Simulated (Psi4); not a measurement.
# A workflow on O2 (oxygen)

Wanted: a structure relaxation (UPBE0/6-311G**), then vibrational wavenumbers of O2 (oxygen). Input form: an ASE script.

The results are computed with Psi4 1.11.

**Experimental background.**

Huber and Herzberg, Constants of Diatomic Molecules quotes, for the gas: bond length 1.20752 Å.

The runs below are set against these values where they give the same quantity.

## (1) The structure to begin with

O2: 2 atoms, total charge 0, spin state triplet. As SMILES, `O=O`. All atoms were displaced at random from a relaxed shape. The run starts from this shape.

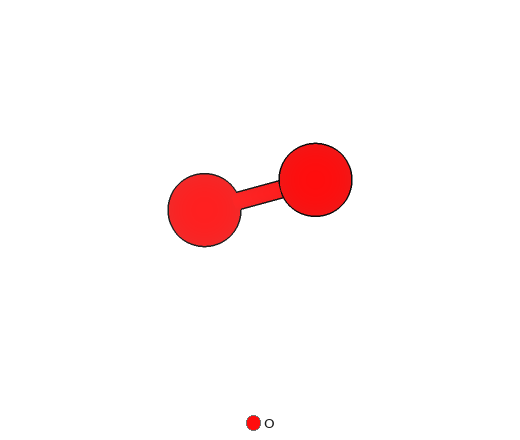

The structure, seen from a chosen angle (oxygen red).

## (2) A structure relaxation at UPBE0/6-311G(d,p) (density fitting) (run 1)

Input file run_ase.py:

```python
import numpy as np
from ase.calculators.psi4 import Psi4
from ase import Atoms
from ase.optimize import BFGS

a = Atoms(['O', 'O'], positions=[
    [0.596328, -0.165318, 0.288226],
    [-0.519272, 0.207750, -0.277050],
])
calc = Psi4(atoms=a, method='pbe0', basis='6-311G**', memory='1600MB', num_threads=1, charge=0, multiplicity=3, label='psi4-calc', reference='uks')
a.calc = calc

opt = BFGS(a)
done = opt.run(fmax=0.01, steps=40)
print('converged:', done)
for s, p in zip(a.symbols, a.positions):
    print(f'{s:2s} {p[0]:12.6f} {p[1]:12.6f} {p[2]:12.6f}')
```

On the command line:

```
python run_ase.py
```

psi4-calc.dat:

```text
[...]
  Running in c1 symmetry.
[...]
  Nuclear repulsion =   28.387520874676415
[...]
  Multiplicity = 3
[...]
  Nalpha       = 9
  Nbeta        = 7
[...]
    Number of basis functions: 36
[...]
   @DF-UKS iter   1:  -150.19491462018553   -3.41771e-01   5.83382e-03 DIIS/ADIIS
[...]
   @DF-UKS iter   8:  -150.20980909910037   -8.81073e-13   3.31397e-09 DIIS
[...]
   @S^2 Observed:                2.007550499E+00
[...]
    Orbital Energies [Eh]
    ---------------------
    Alpha Occupied:
       1A    -19.356703     2A    -19.356482     3A     -1.356185
       4A     -0.861428     5A     -0.590880     6A     -0.590880
       7A     -0.569469     8A     -0.320934     9A     -0.320934
    Alpha Virtual:
      10A      0.231982    11A      0.682666    12A      0.682666
      13A      0.727710    14A      0.729217    15A      0.788758
      16A      0.802731    17A      0.802731    18A      1.258082
      19A      2.236023    20A      2.236023    21A      2.538682
      22A      2.538683    23A      2.821310    24A      2.821311
      25A      2.877462    26A      3.445581    27A      3.445581
[...]
  @DF-UKS Final Energy:  -150.20980909910037
   => Energetics <=
    Nuclear Repulsion Energy =             28.3875208746764152
    One-Electron Energy =                -262.5257259300646524
    Two-Electron Energy =                  96.7555314438303640
    DFT Exchange-Correlation Energy =     -12.8271354875425097
    Empirical Dispersion Energy =           0.0000000000000000
    VV10 Nonlocal Energy =                  0.0000000000000000
    Total Energy =                       -150.2098090991003687
  UHF NO Occupations:
  HONO-2 :    7  A 1.9986522
  HONO-1 :    8  A 1.0000000
[...]
 Multipole Moments:
 ------------------------------------------------------------------------------------
     Multipole            Electronic (a.u.)      Nuclear  (a.u.)        Total (a.u.)
 ------------------------------------------------------------------------------------
 L = 1.  Multiply by 2.5417464519 to convert [e a0] to [Debye]
 Dipole X            :          0.0000000            0.0000000            0.0000000
 Dipole Y            :         -0.0000000           -0.0000000           -0.0000000
 Dipole Z            :          0.0000000            0.0000000            0.0000000
 Magnitude           :                                                    0.0000000
[...]
  -Total Gradient:
     Atom            X                  Y                   Z
    ------   -----------------  -----------------  -----------------
       1        0.000042683799    -0.000014273897     0.000021627934
       2       -0.000042683800     0.000014273898    -0.000021627934
[...]
```

On the terminal:

```text
Step     Time          Energy          fmax
BFGS:    0 hh:mm:ss    -4086.993142        6.639897
BFGS:    1 hh:mm:ss    -4087.098697        9.018619
BFGS:    2 hh:mm:ss    -4087.376571        2.465728
BFGS:    3 hh:mm:ss    -4087.414231        0.693164
BFGS:    4 hh:mm:ss    -4087.417058        0.086523
BFGS:    5 hh:mm:ss    -4087.417100        0.002568
converged: True
O      0.548433    -0.149301     0.263957
O     -0.471377     0.191733    -0.252781
```

Wall time 6.6 s (1 thread of INTEL XEON PLATINUM 8581C at 2.10GHz (Emerald Rapids), shared host); peak memory 0.28 GiB.

The path in brief:

```tsv
step	energy from the first frame kept (eV)	largest force (eV/Å)
0	0.0000	6.6399
1	-0.1056	9.0186
2	-0.3834	2.4657
3	-0.4211	0.6932
4	-0.4239	0.0865
5	-0.4240	0.0026
```

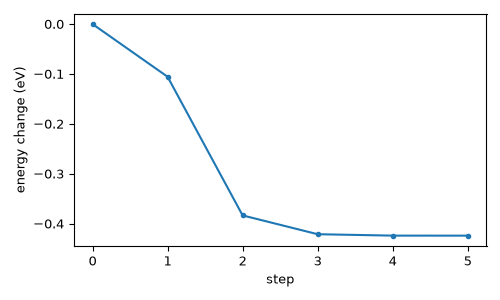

Energy along the run.

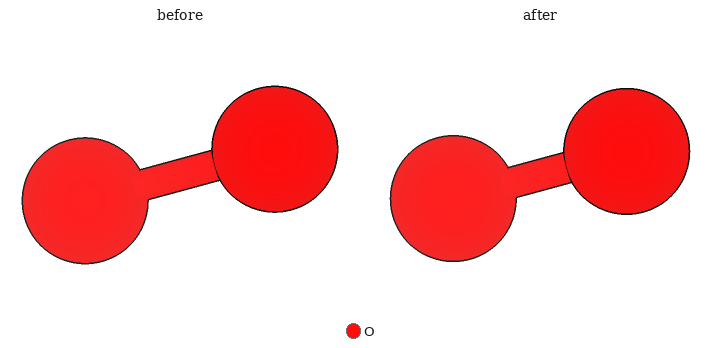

Before and after, at one scale.

After the run. Bond lengths: O1–O2 1.193 Å.

## (3) The harmonic vibrations at UPBE0/6-311G(d,p) (density fitting) (run 2)

Input file o2.sdf:

```

     RDKit          3D

  2  1  0  0  0  0  0  0  0  0999 V2000
    0.5484   -0.1493    0.2640 O   0  0  0  0  0  0  0  0  0  0  0  0
   -0.4714    0.1917   -0.2528 O   0  0  0  0  0  0  0  0  0  0  0  0
  2  1  2  0
M  END
$$$$
```

Input file run.py:

```python
import numpy as np
from ase.calculators.psi4 import Psi4
from ase.io import read
from ase.vibrations import Vibrations

atoms = read('o2.sdf')
calc = Psi4(atoms=atoms, method='pbe0', basis='6-311G**', memory='1600MB', num_threads=1, charge=0, multiplicity=3, label='psi4-calc', reference='uks')
atoms.calc = calc

vib = Vibrations(atoms, delta=0.005)
vib.run()
vib.summary()
```

On the command line:

```
python run.py
```

psi4-calc.dat:

```text
[...]
  Running in c1 symmetry.
[...]
  Nuclear repulsion =   28.438748856974211
[...]
  Multiplicity = 3
[...]
  Nalpha       = 9
  Nbeta        = 7
[...]
    Number of basis functions: 36
[...]
   @DF-UKS iter   1:  -150.19487332028660   -3.36767e-01   5.84441e-03 ADIIS/DIIS
[...]
   @DF-UKS iter   8:  -150.20980191006515   -8.81073e-13   3.29568e-09 DIIS
[...]
   @S^2 Observed:                2.007526059E+00
[...]
    Orbital Energies [Eh]
    ---------------------
    Alpha Occupied:
       1A    -19.356412     2A    -19.356188     3A     -1.357913
       4A     -0.860728     5A     -0.591621     6A     -0.591621
       7A     -0.569778     8A     -0.320179     9A     -0.320179
    Alpha Virtual:
      10A      0.234850    11A      0.682511    12A      0.682511
      13A      0.728418    14A      0.728788    15A      0.788358
      16A      0.802857    17A      0.802857    18A      1.258791
      19A      2.235440    20A      2.235440    21A      2.537406
      22A      2.537407    23A      2.822456    24A      2.822457
      25A      2.882464    26A      3.449311    27A      3.449311
[...]
  @DF-UKS Final Energy:  -150.20980191006515
   => Energetics <=
    Nuclear Repulsion Energy =             28.4387488569742111
    One-Electron Energy =                -262.6239763073890003
    Two-Electron Energy =                  96.8041466021628452
    DFT Exchange-Correlation Energy =     -12.8287210618132193
    Empirical Dispersion Energy =           0.0000000000000000
    VV10 Nonlocal Energy =                  0.0000000000000000
    Total Energy =                       -150.2098019100651527
  UHF NO Occupations:
  HONO-2 :    7  A 1.9986578
  HONO-1 :    8  A 1.0000000
[...]
 Multipole Moments:
 ------------------------------------------------------------------------------------
     Multipole            Electronic (a.u.)      Nuclear  (a.u.)        Total (a.u.)
 ------------------------------------------------------------------------------------
 L = 1.  Multiply by 2.5417464519 to convert [e a0] to [Debye]
 Dipole X            :         -0.0000000            0.0000000           -0.0000000
 Dipole Y            :          0.0000000           -0.0000000            0.0000000
 Dipole Z            :         -0.0000000            0.0000000           -0.0000000
 Magnitude           :                                                    0.0000000
[...]
  -Total Gradient:
     Atom            X                  Y                   Z
    ------   -----------------  -----------------  -----------------
       1       -0.003101958884     0.001037230808    -0.001556758734
       2        0.003101958884    -0.001037230808     0.001556758733
[...]
```

On the terminal:

```text
---------------------
  #    meV     cm^-1
---------------------
  0    0.0i      0.0i
  1    0.0i      0.0i
  2    0.0       0.0
  3    0.6       4.9
  4    1.2       9.4
  5  213.5    1721.6
---------------------
Zero-point energy: 0.108 eV
```

It took 14 s on 1 thread of INTEL XEON PLATINUM 8581C at 2.10GHz (Emerald Rapids), shared host; peak memory 0.35 GiB.

## (4) Summary of results

| quantity | value |
| --- | --- |
| run 1, UPBE0/6-311G**: total energy at the end | -150.20981 Eh |
| run 1, UPBE0/6-311G**: dipole moment | 0.00 D |
| run 1, UPBE0/6-311G**: HOMO energy (highest over α and β) | -8.73 eV |
| run 1, UPBE0/6-311G**: LUMO energy (lowest over α and β) | -2.61 eV |
| run 1, UPBE0/6-311G**: bond length | 1.193 Å |
| run 1, UPBE0/6-311G**: ⟨S²⟩ | 2.008 |

**Reading.** The optimisation (run 1, UPBE0/6-311G**) took 5 steps and changed the energy by -0.424 eV. Experiment gives 1.208 Å for the bond length (Huber and Herzberg, Constants of Diatomic Molecules), so the computed value is 0.014 Å (1.2 %) too low.
